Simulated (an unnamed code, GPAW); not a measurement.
## Cu3SeI (model structure): convergence and level of theory in optics

Aim: to see which settings the spectrum of Cu3SeI (model structure) depends on. The cell was made here by substitution or stacking, whether or not such a phase is known. It was built so: All Ag replaced by Cu and S replaced by Se in the R3 structure of Ag3SI. The cell is first relaxed with the unnamed code.

Main program and level: GPAW 26.7.0; DFT, PBE, plane-wave PAW (GPAW data sets), scalar-relativistic, RPA, optical limit.

**1. The structure**

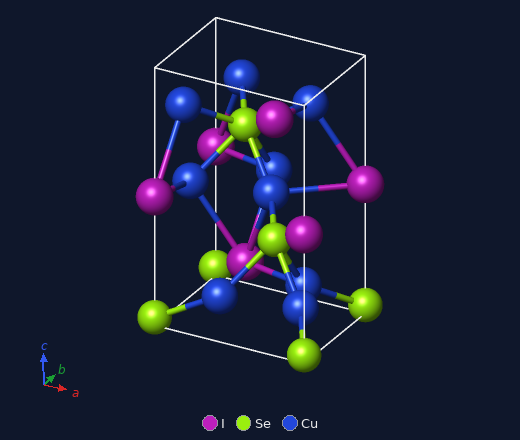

The cell as given, slightly off an axis (iodine pink, selenium green, copper blue). This picture shows the conventional cell, with its axes. Bonds to atoms that aren't drawn are left out. Some periodic images of atoms are drawn too.

**2. Relaxation**

The structure was built or cut out here, so it is relaxed before any spectrum is computed.

This step: DFT, PBE, plane-wave PAW, default files, scalar-relativistic, relaxation (unnamed code).

The input, input.yaml:

```yaml
crystal:
  lattice:
    - [3.3322015189, 1.9238474423, 2.7207311512]
    - [-3.3322015189, 1.9238474423, 2.7207311512]
    - [0.0, -3.8476948896, 2.7207311476]
  atoms:
    - { symbol: I, position: [0.5, 0.5, 0.5] }
    - { symbol: Se, position: [0.0319, 0.0319, 0.0319] }
    - { symbol: Cu, position: [0.8895, 0.0175, 0.53] }
    - { symbol: Cu, position: [0.0175, 0.53, 0.8895] }
    - { symbol: Cu, position: [0.53, 0.8895, 0.0175] }
kpoints:
  mp_grid: { grid: [5, 5, 5] }
scf:
  occupations: { method: fermi_dirac, width: 0.05 }
hamiltonian:
  xc: pbe
output:
  forces: true
  stress: true
relax:
  f_tol: 0.02
  max_steps: 50
  cell: {}
```

Started as:

```bash
$ dft run input.yaml --threads 1 --pin off --max-ram 4096MiB --backend cpu --events-out ev --progress --plain --runs-dir out
```

Numbers of over 12 decimals in the logs are rounded to 6 here.

The program printed:

```text
Engine: dft, x86_64-unknown-linux-gnu
Pseudopotentials: kind: paw
Pseudopotential: I, paw, valence charge 17, recommended cutoff 420 eV (normal), I.paw
Pseudopotential: Se, paw, valence charge 16, recommended cutoff 420 eV (normal), Se.paw
Pseudopotential: Cu, paw, valence charge 19, recommended cutoff 420 eV (normal), Cu.paw
Functional definition: PBE
  parameter kappa = 0.804
[...]
cell:  # Å, volume = 97.0890 Å³
    - [3.222843, 1.860709, 2.698367]
    - [-3.222843, 1.860709, 2.698367]
    - [-4.651845752676424e-18, -3.721419, 2.698367]
  atoms:
    - { symbol: I, position: [0.501749, 0.501749, 0.501749] }
    - { symbol: Se, position: [0.055037, 0.055037, 0.055037] }
    - { symbol: Cu, position: [0.842146, 0.016183, 0.553785] }
    - { symbol: Cu, position: [0.016183, 0.553785, 0.842146] }
    - { symbol: Cu, position: [0.553785, 0.842146, 0.016183] }
[key lines of the parts left out:]
SCF converged after 8 iterations
Free energy (F): -32857.539059 eV
Fermi energy:    11.491714 eV
P = ⅓ Tr σ = 0.0018 GPa (0.018 kbar)
```

It took 61 s on 1 thread of Intel Xeon 6975P-C (Granite Rapids), shared host; peak memory 0.45 GiB.

Relaxation path:

```
step  energy less that of the first step (eV)  largest force component (eV/Å)  pressure (GPa)  volume (Å³)
   1                                   0.0000                          0.3830           -2.22       104.65
   2                                  -0.1883                          0.3452           -0.55        99.74
   3                                  -0.2870                          0.1265            1.47        94.75
   4                                  -0.3007                          0.0520           -0.67        98.13
   5                                  -0.3026                          0.0786           -0.19        97.77
   6                                  -0.3051                          0.0445           -0.05        97.11
   7                                  -0.3055                          0.0183            0.02        97.07
   8                                  -0.3055                          0.0124           -0.02        97.09
  9*                                  -0.3021                          0.0121            0.00        97.09
```

Relaxation steps marked * repeat the geometry before them on a plane-wave basis chosen anew for their cell, so energy and pressure can jump there.

The run keeps the 3 symmetry operations that it works with, so distortions that break them were not tested.

| conventional cell, symmetrised | before | after | change |
| --- | --- | --- | --- |
| a (Å) | 6.664 | 6.446 | -3.3 % |
| b (Å) | 6.664 | 6.446 | -3.3 % |
| c (Å) | 8.162 | 8.095 | -0.8 % |
| volume (Å³/atom) | 20.93 | 19.42 | -7.2 % |

The atoms that moved most (Å, as changes of fractional coordinates times the final cell):

```csv
atom,dx,dy,dz,length
Cu3,-0.148,-0.179,-0.067,0.242
Cu5,0.229,-0.039,-0.067,0.242
Cu4,-0.081,0.218,-0.067,0.242
Se2,0.000,0.000,0.187,0.187
I1,0.000,0.000,0.014,0.014
```

The relaxed structure:

```xyz
5
Lattice="3.2228 1.8607 2.6984 -3.2228 1.8607 2.6984 0.0000 -3.7214 2.6984" Properties=species:S:1:pos:R:3 pbc="T T T"
I     0.0000    0.0000    4.0617
Se    0.0000    0.0000    0.4455
Cu    2.6620   -0.4638    3.8104
Cu   -1.7326   -2.0734    3.8104
Cu   -0.9293    2.5372    3.8104
```

The relaxation ends with a largest force component of 0.012 eV/Å and a pressure of 0.00 GPa.

**3. Ground state**

The self-consistent density comes first; it also tells whether there is a gap, which decides the occupations and the need for a Drude term.

This step: DFT, PBE, plane-wave PAW (GPAW data sets), scalar-relativistic, ground state (GPAW 26.7.0).

The input, gs.py:

```python
from ase import Atoms
from ase.dft.bandgap import bandgap
from gpaw import GPAW, PW, FermiDirac

atoms = Atoms(['I', 'Se', 'Cu', 'Cu', 'Cu'],
              cell=[[3.222843269498, 1.860709427529, 2.698367413920],
                    [-3.222843269498, 1.860709427529, 2.698367413920],
                    [0.000000000000, -3.721418860074, 2.698367410461]],
              scaled_positions=[[0.501749332200, 0.501749332200, 0.501749332200],
                                [0.055036963300, 0.055036963300, 0.055036963300],
                                [0.842146438300, 0.016182691700, 0.553784574600],
                                [0.016182691700, 0.553784574600, 0.842146438300],
                                [0.553784574600, 0.842146438300, 0.016182691700]],
              pbc=[True, True, True])
atoms.calc = GPAW(mode=PW(450), xc='PBE', kpts={'size': (5, 5, 5), 'gamma': True},
                  occupations=FermiDirac(0.05), maxiter=150, txt='gs.txt')
print('energy (eV)', atoms.get_potential_energy())
print('Fermi level (eV)', atoms.calc.get_fermi_level())
print('valence electrons', atoms.calc.get_number_of_electrons())
print('gap (eV)', bandgap(atoms.calc, output=None)[0])
print('direct gap (eV)', bandgap(atoms.calc, direct=True, output=None)[0])
atoms.calc.write('gs.gpw')
```

Started as:

```bash
$ OMP_NUM_THREADS=1 python gs.py
```

The program printed:

```text
__  _  _
 | _ |_)|_||  |
 |__||  | ||/\| - 26.7.0

Versions:
  Python: 3.12.14
  ASE:    3.29.0
  Numpy:  2.5.5
  Scipy:  1.18.1
  Libxc:  7.0.0

Input parameters:
  mode=PW(ecut=450.000000),
  kpts=MonkhorstPack(size=(5, 5, 5), gamma=True),
  maxiter=150,
  occupations=Occupations(name='fermi-dirac', width=0.05, fixmagmom=False),
  xc=XC(name='PBE')

Diagonalizing LCAO Hamiltonian
Converting LCAO to pw mode

[...]
|         30 |        13.487 |     0.000 |
|         31 |        15.293 |     0.000 |

Gap: 0.642 eV
Transition (v -> c):
  (s=0, k=10, n=22, [0.40, 0.00, -0.40]) -> (s=0, k=0, n=23, [0.00, 0.00, 0.00])
Direct/indirect transitions are different
Direct gap: 0.835 eV
Transition at: (s=0, k=0, n=22, [0.00, 0.00, 0.00])

--- standard output ---
energy (eV) -15.935917
Fermi level (eV) 6.583432
valence electrons 46.0
gap (eV) 0.641822
direct gap (eV) 0.835353
[key lines of the parts left out:]
Converged in 9 steps
Free energy:     -15.935951
dipole moment: (-0.000000, 0.000000, -31.698200)  # |e|*Ang
```

This step gave:

| Property | Result |
| --- | --- |
| energy | -15.94 eV |
| Fermi energy | 6.583 eV |
| gap on the k-mesh | 0.6418 eV |
| direct gap on the mesh | 0.8354 eV |
| electrons | 46 |

There is a gap, 0.64 eV on this mesh (points off the mesh can give less), so no carriers' term is needed.

**4. Bands for the response**

At the fixed density, many empty bands are solved on the mesh of the response, since the spectrum sums over them.

This step: DFT, PBE, plane-wave PAW (GPAW data sets), scalar-relativistic, bands at fixed density (GPAW 26.7.0).

The input, nscf.py:

```python
from ase.dft.bandgap import bandgap
from gpaw import GPAW, FermiDirac

calc = GPAW('gs.gpw').fixed_density(kpts={'size': (6, 6, 6), 'gamma': True}, nbands=62, convergence={'bands': 56},
                                    occupations=FermiDirac(0.001), txt='nscf.txt')
print('gap (eV)', bandgap(calc, output=None)[0])
print('direct gap (eV)', bandgap(calc, direct=True, output=None)[0])
print('top band over the Fermi level (eV)', min(calc.get_eigenvalues(kpt=k)[55] for k in range(len(calc.get_ibz_k_points()))) - calc.get_fermi_level())
calc.write('full.gpw', mode='all')
```

Started as:

```bash
$ OMP_NUM_THREADS=1 python nscf.py
```

The program printed:

```text
Diagonalizing LCAO Hamiltonian
Converting LCAO to pw mode
convergence criteria:
- Maximum integral of absolute [eigenst]ate change: 4e-08 eV^2 / valence electron
maximum number of iterations: 150

SCF iterations
|iter     |      energy | eigst |  dens |
|iter:   1||             | +3.03 |       |
|iter:   2||             | +1.85 |       |
|iter:   3||             | +0.70 |       |
[...]
|iter:  14||             | -6.48 |       |
|iter:  15||             | -7.03 |       |
|iter:  16||             | -7.47c|       |
SCF steps: 16
  __  _  _
 | _ |_)|_||  |
 |__||  | ||/\| - 26.7.0

Versions:
  Python: 3.12.14
  ASE:    3.29.0
  Numpy:  2.5.5
  Scipy:  1.18.1
  Libxc:  7.0.0

Input parameters:
  mode=PW(ecut=450.000000),
  convergence={'bands': 56},
  gpts=array([24, 24, 24]),
  kpts=MonkhorstPack(size=(6, 6, 6), gamma=True),
  maxiter=150,
  nbands=62,
  occupations=Occupations(name='fermi-dirac', width=0.001, fixmagmom=False),
  parallel={},
  xc=XC(name='PBE')

--- standard output ---
gap (eV) 0.640892
direct gap (eV) 0.835353
top band over the Fermi level (eV) 21.762942
```

Numbers from this step:

| Item | Value |
| --- | --- |
| gap on the k-mesh | 0.6409 eV |

**5. Dielectric function, RPA**

Transitions between filled and empty bands, summed over the zone, give the optical response, so mesh, band count and broadening shape it.

The induced potential is part of this response.

This step: DFT, PBE, plane-wave PAW (GPAW data sets), scalar-relativistic, RPA, optical limit (GPAW 26.7.0).

The input, df.py:

```python
from gpaw.response.df import DielectricFunction

df = DielectricFunction('full.gpw', frequencies={'type': 'nonlinear', 'domega0': 0.03, 'omega2': 8},
                        ecut=30,
                        eta=0.2,
                        nbands=56,
                        txt='df.txt')
for direction in ['x', 'z']:
    df.get_dielectric_function(xc='RPA', direction=direction, filename=f'df_{direction}.csv')
```

Started as:

```bash
$ OMP_NUM_THREADS=1 python df.py
```

The program printed:

```text
Using integrator: PointIntegrator
NonLinearFrequencyDescriptor(from 0.000 to 39.395 eV, 433 points)
Nonperiodic BCs:  [False False False]
Using integrator: PointIntegrator
NonLinearFrequencyDescriptor(from 0.000 to 39.395 eV, 433 points)
Nonperiodic BCs:  [False False False]

Calculating chi0 body with:
    Ground state adapter containing:
    Number of spins: 1
    Number of kpoints: 216
    Number of irreducible kpoints: 40
    Number of completely occupied states: 23
    Number of partially occupied states: 23

    Linear response parametrization:
    q_c: [0.0, 0.0, 0.0]
[...]
Calculating chi0 optical extensions with:
    Ground state adapter containing:
    Number of spins: 1
    Number of kpoints: 216
    Number of irreducible kpoints: 40
    Number of completely occupied states: 23
    Number of partially occupied states: 23

    Linear response parametrization:
    Number of frequency points: 433
    Planewave cutoff: 30.0
    Number of bands: 56
    Number of planewaves: 33
    Broadening (eta): 0.2
Integrating chi0 head and wings.

Symmetries of q_c:
    Direct symmetries (Uq -> q): 3
    Indirect symmetries (TUq -> q): 3
In total 6 allowed symmetries.

40 groups of equivalent kpoints. 81.481481% reduction.

Integral kind: spectral function wings
```

This step gave:

| Item | Value |
| --- | --- |
| electronic dielectric constant ε∞, mean over x, y and z (by symmetry where fewer were run) | 11.93 |

Sum at mesh points, not converged in k; values under the direct gap are tails of Lorentzian lines. Im ε against photon energy; read off at these points:

| photon energy (eV) | E ∥ x | E ∥ z |
| --- | --- | --- |
| 0.0 | 0 | 0 |
| 2.0 | 5.67 | 7.68 |
| 2.8 | 10.00 | 13.5 |
| 3.1 | 11.0 | 10.8 |
| 4.0 | 10.4 | 7.48 |
| 6.0 | 6.58 | 8.69 |
| 8.0 | 4.00 | 3.74 |
| 10.0 | 2.48 | 2.22 |
| 12.0 | 1.43 | 1.50 |
| 14.0 | 0.971 | 0.937 |
| 16.0 | 0.690 | 0.700 |
| 18.0 | 0.510 | 0.581 |
| 20.0 | 0.446 | 0.459 |

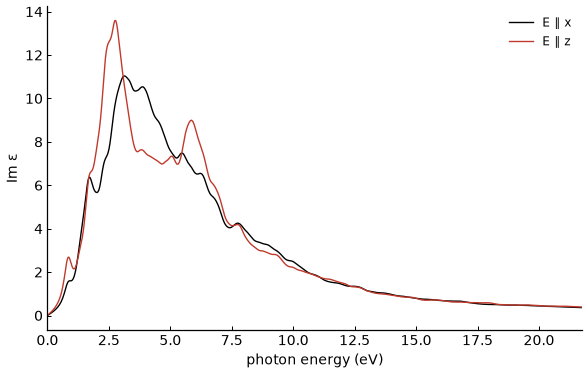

Im ε against photon energy.

The Im ε (E ∥ x) has its highest peak at 3.14 eV. 

**6. Bootstrap kernel with scissors of 1.5 eV**

The bootstrap kernel takes its long-range strength from the dielectric function itself, with no typed parameter.

This step: DFT, PBE, plane-wave PAW (GPAW data sets), scalar-relativistic, linear-response TDDFT with the bootstrap kernel, optical limit (GPAW 26.7.0).

The input, df.py:

```python
from gpaw.response.df import DielectricFunction

df = DielectricFunction('full.gpw', frequencies={'type': 'nonlinear', 'domega0': 0.03, 'omega2': 8},
                        ecut=30,
                        eta=0.2,
                        nbands=56,
                        eshift=1.5,
                        txt='df.txt')
for direction in ['x']:
    df.get_dielectric_function(xc='Bootstrap', direction=direction, filename=f'df_{direction}.csv')
```

Started as:

```bash
$ OMP_NUM_THREADS=1 python df.py
```

The program printed:

```text
Using integrator: PointIntegrator
NonLinearFrequencyDescriptor(from 0.000 to 39.395 eV, 433 points)
Nonperiodic BCs:  [False False False]
Using integrator: PointIntegrator
NonLinearFrequencyDescriptor(from 0.000 to 39.395 eV, 433 points)
Nonperiodic BCs:  [False False False]

Calculating chi0 body with:
    Ground state adapter containing:
    Number of spins: 1
    Number of kpoints: 216
    Number of irreducible kpoints: 40
    Number of completely occupied states: 23
    Number of partially occupied states: 23

    Linear response parametrization:
    q_c: [0.0, 0.0, 0.0]
[...]
Calculating chi0 optical extensions with:
    Ground state adapter containing:
    Number of spins: 1
    Number of kpoints: 216
    Number of irreducible kpoints: 40
    Number of completely occupied states: 23
    Number of partially occupied states: 23

    Linear response parametrization:
    Number of frequency points: 433
    Planewave cutoff: 30.0
    Number of bands: 56
    Number of planewaves: 33
    Broadening (eta): 0.2
Integrating chi0 head and wings.

Symmetries of q_c:
    Direct symmetries (Uq -> q): 3
    Indirect symmetries (TUq -> q): 3
In total 6 allowed symmetries.

40 groups of equivalent kpoints. 81.481481% reduction.

Integral kind: spectral function wings
```

Read-outs, printed or worked out from the files:

- electronic dielectric constant ε∞ along x: 9.143

The sum runs over mesh points 0.23 Å⁻¹ apart with no interpolation, so peaks are partly noise of the mesh and static values carry its error.

The runs together. The Im ε by photon energy; read off at these points:

```
photon energy (eV)  base run  bootstrap kernel with scissors of 1.5 eV
               0.0         0                                         0
               2.0      5.67                                     0.920
               3.1      11.0                                      8.19
               4.0      10.4                                      10.1
               4.5      8.97                                      13.0
               6.0      6.58                                      8.93
               8.0      4.00                                      5.56
              10.0      2.48                                      3.24
              12.0      1.43                                      1.96
              14.0     0.971                                      1.30
              16.0     0.690                                     0.862
              18.0     0.510                                     0.656
              20.0     0.446                                     0.490
```

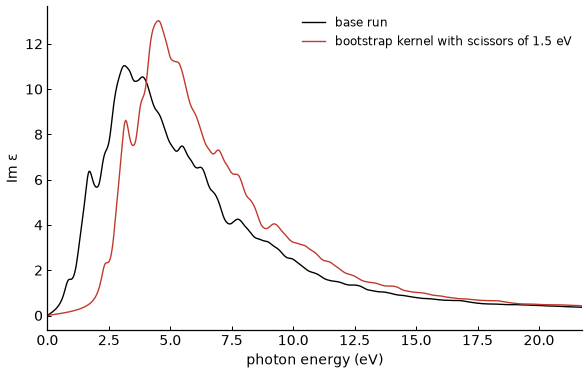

Im ε, plotted against photon energy.

ε∞ along x goes from 11.6 to 9.14. Kernel and scissors change together here, so their effects are mixed.

**7. ALDA kernel**

ALDA on top of RPA lets exchange and correlation respond too.

This step: DFT, PBE, plane-wave PAW (GPAW data sets), scalar-relativistic, linear-response TDDFT with the ALDA kernel, optical limit (GPAW 26.7.0).

The input, df.py:

```python
from gpaw.response.df import DielectricFunction

df = DielectricFunction('full.gpw', frequencies={'type': 'nonlinear', 'domega0': 0.03, 'omega2': 8},
                        ecut=30,
                        eta=0.2,
                        nbands=56,
                        txt='df.txt')
for direction in ['x']:
    df.get_dielectric_function(xc='ALDA', direction=direction, filename=f'df_{direction}.csv')
```

Started as:

```bash
$ OMP_NUM_THREADS=1 python df.py
```

The program printed:

```text
Using integrator: PointIntegrator
NonLinearFrequencyDescriptor(from 0.000 to 39.395 eV, 433 points)
Nonperiodic BCs:  [False False False]
Using integrator: PointIntegrator
NonLinearFrequencyDescriptor(from 0.000 to 39.395 eV, 433 points)
Nonperiodic BCs:  [False False False]

Calculating chi0 body with:
    Ground state adapter containing:
    Number of spins: 1
    Number of kpoints: 216
    Number of irreducible kpoints: 40
    Number of completely occupied states: 23
    Number of partially occupied states: 23

    Linear response parametrization:
    q_c: [0.0, 0.0, 0.0]
[...]
Calculating chi0 optical extensions with:
    Ground state adapter containing:
    Number of spins: 1
    Number of kpoints: 216
    Number of irreducible kpoints: 40
    Number of completely occupied states: 23
    Number of partially occupied states: 23

    Linear response parametrization:
    Number of frequency points: 433
    Planewave cutoff: 30.0
    Number of bands: 56
    Number of planewaves: 33
    Broadening (eta): 0.2
Integrating chi0 head and wings.

Symmetries of q_c:
    Direct symmetries (Uq -> q): 3
    Indirect symmetries (TUq -> q): 3
In total 6 allowed symmetries.

40 groups of equivalent kpoints. 81.481481% reduction.

Integral kind: spectral function wings
```

Numbers from this step:

```
electronic dielectric constant ε∞ along x : 11.75
```

The runs together. The Im ε by photon energy; read off at these points:

| photon energy (eV) | base run | ALDA kernel |
| --- | --- | --- |
| 0.0 | 0 | 0 |
| 2.0 | 5.67 | 5.69 |
| 3.1 | 11.0 | 11.1 |
| 4.0 | 10.4 | 10.5 |
| 6.0 | 6.58 | 6.80 |
| 8.0 | 4.00 | 4.14 |
| 10.0 | 2.48 | 2.52 |
| 12.0 | 1.43 | 1.45 |
| 14.0 | 0.971 | 0.976 |
| 16.0 | 0.690 | 0.702 |
| 18.0 | 0.510 | 0.527 |
| 20.0 | 0.446 | 0.448 |

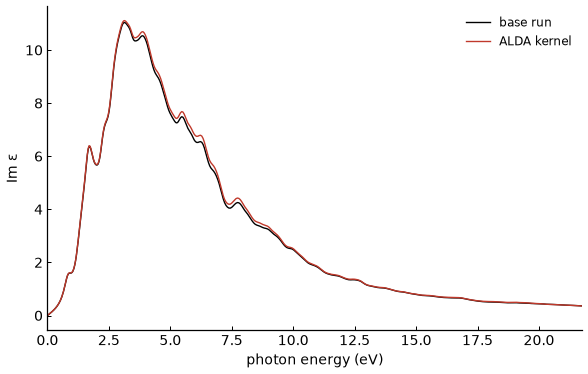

Im ε against photon energy.

ε∞ along x goes from 11.6 to 11.8.

(Part 1 of 2 ends here.)

[Machine, clock and banner lines and Python warnings are left out of the logs.]

[Logs are printed without paths, hosts, clocks, repeated set-up lines and the standing remarks that a program may print on its own settings, such as how far it seeks lower states.]

[Hosts, paths, dates, database ids (printed as entryN), source tags and the programs' standing remarks are cut or masked in the printed files.]
